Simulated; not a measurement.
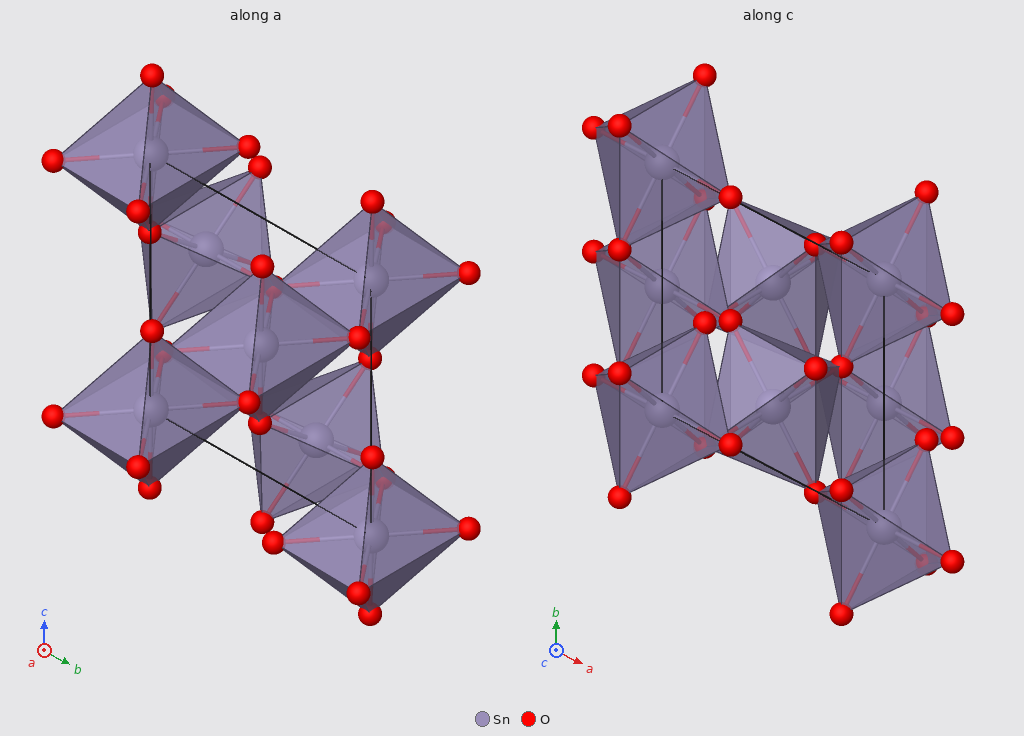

An orthographic polyhedral view of the structure, along the a axis and along the c axis. The unit cell is outlined; an atom on or near a face, edge or corner is repeated at each equivalent position. Some neighbours outside the box are added.

SnO2, a = 5.58 Å, b = 5.61 Å, c = 5.66 Å, α = 110.89°, β = 107.98°, γ = 107.71°.

Electronic-structure method: DFT LDA, scalar-relativistic, plane waves, PAW. Parameters: E_cut = 420 eV, k-points about 0.23 Å⁻¹ apart, Gaussian smearing of 0.05 eV, no spin polarisation.

### Is it conducting or gapped at this level?

A semiconductor at this level, with a gap of 1.36 eV on the k-mesh (the true edges may lie between mesh points, so the gap can be somewhat smaller).

It goes back to a structure listed in the Materials Project. The cell was then strained or its atoms displaced on purpose. The atoms were relaxed in a fixed cell with the program, DFT LDA, scalar-relativistic, plane waves, PAW.

At this level of theory the run's own cell isn't at rest (compressed, at 4 GPa), so its distances can differ from those at equilibrium, the more so the softer the solid.

Timing: the LDA relaxation behind this (12 atoms in its input) took 11 min (wall time) on 2 threads of Intel Xeon at 2.5 GHz (Skylake/Cascade Lake), with a peak memory of 0.94 GiB. The host was shared, so the time is rough. The program was a development build.
